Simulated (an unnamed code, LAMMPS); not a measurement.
## Amorphous 29Ga2O3-71GeO2 (mol %) (86 atoms): a reference run and its variants

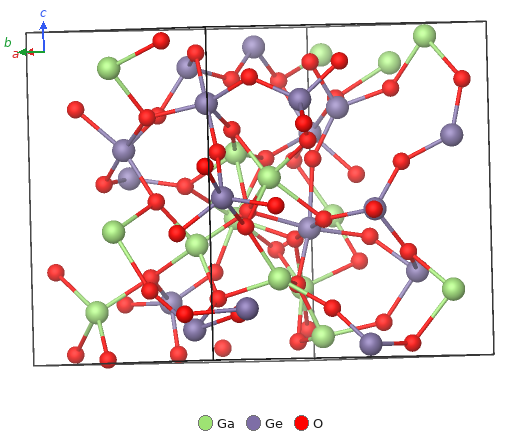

The cell (gallium green, germanium purple, oxygen red). Bonds to atoms that aren't drawn are left out. Some periodic images of atoms are drawn too.

Density of this cell: 4.95 g/cm³. The cell holds 86 atoms: 14 Ga, 17 Ge and 55 O. Cell: a = 10.123 Å, b = 10.123 Å, c = 10.123 Å, α = 90.0°, β = 90.0°, γ = 90.0°. 86 atoms (14 Fe, 17 Ge, 55 O) placed at random at 4.72 g/cm³, melted at 5000 K for 10 ps at fixed volume with the Morse and Coulomb pair potential with partial charges (Pedone, Malavasi, Menziani, Cormack and Segre, J. Phys. Chem. B 110, 11780 (2006)). Quenched from 5000 K to 300 K at 100 K/ps and fixed volume, held 5 ps, then minimised at fixed cell. Then Fe was replaced by Ga and the cell scaled by 1.006 (the potential has no terms for the new elements, so the cell is a start for a DFT relaxation).

Geometry: as in the input.

Reference run: Kohn-Sham DFT, PBE, PAW (set soft_2), plane waves (unnamed code), cutoff 420 eV, Γ point, fermi-dirac smearing of 0.025 eV.

* r.m.s. force component: 0.8277 eV/Å
* pressure: -0.7182 GPa
* gap (highest filled to lowest empty level): 0.5619 eV
* SCF cycles: 10
* time: 13 s on 4 threads of Intel Xeon Platinum 8559C (Emerald Rapids), shared host

**Question.** The same geometry is run again with each of these changes. How far do the results move, and how long does each run take?
- functional r2SCAN (500 eV)
- cutoff 350 eV
- functional RPBE
- cutoff 600 eV

Each row is set against the plane-wave reference (Kohn-Sham DFT, PBE, PAW (set soft_2), plane waves; r.m.s. force component 0.828 eV/Å). Energies are set beside the reference only for runs with its functional, potentials and electron count. The program adds a Pulay correction for the finite basis to its stress, so pressure follows the cutoff otherwise than in a code without one. Times are for 4 threads of Intel Xeon Platinum 8559C (Emerald Rapids), shared host. The reference's time includes ELF and grids, which some other runs skip.

```csv
run,"Δ force, r.m.s. (meV/Å)",share of r.m.s. force (%),Δ energy (meV/atom),Δ pressure (GPa),Δ gap (eV),cycles,time,host memory (GiB)
reference,-,-,-,-,-,10,13 s,1.7
functional r2SCAN (500 eV),132,15.9,-,-7.72,0.540,10,28 s,3.1
cutoff 350 eV,16.2,1.95,56.2,0.0225,-0.0107,10,8.2 s,1.4
functional RPBE,46.2,5.58,-,3.98,0.0805,10,11 s,1.7
cutoff 600 eV,1.42,0.172,-4.71,-0.0271,0.0019,10,17 s,2.5
```

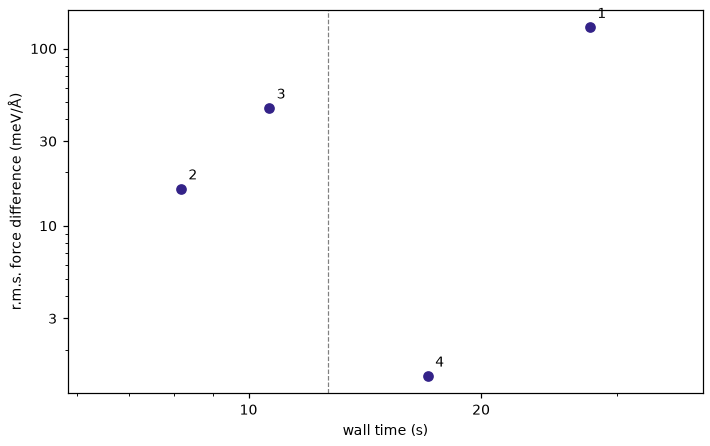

Force difference from the reference against wall time; the dashed line marks the reference's time. Points: 1 functional r2SCAN (500 eV); 2 cutoff 350 eV; 3 functional RPBE; 4 cutoff 600 eV.

Among the changes of functional, dispersion, potentials or spin set against this reference, functional r2SCAN (500 eV) moves the forces most, by 132 meV/Å r.m.s. (16 %). Among numerical settings the force difference runs from 1.4 meV/Å (cutoff 600 eV) to 16 meV/Å (cutoff 350 eV). 

[Logs are printed without paths, hosts, clocks, repeated set-up lines and the standing remarks that a program may print on its own settings, such as how far it seeks lower states.]

[Hosts, paths, dates, database ids (printed as entryN), source tags and the programs' standing remarks are cut or masked in the printed files.]
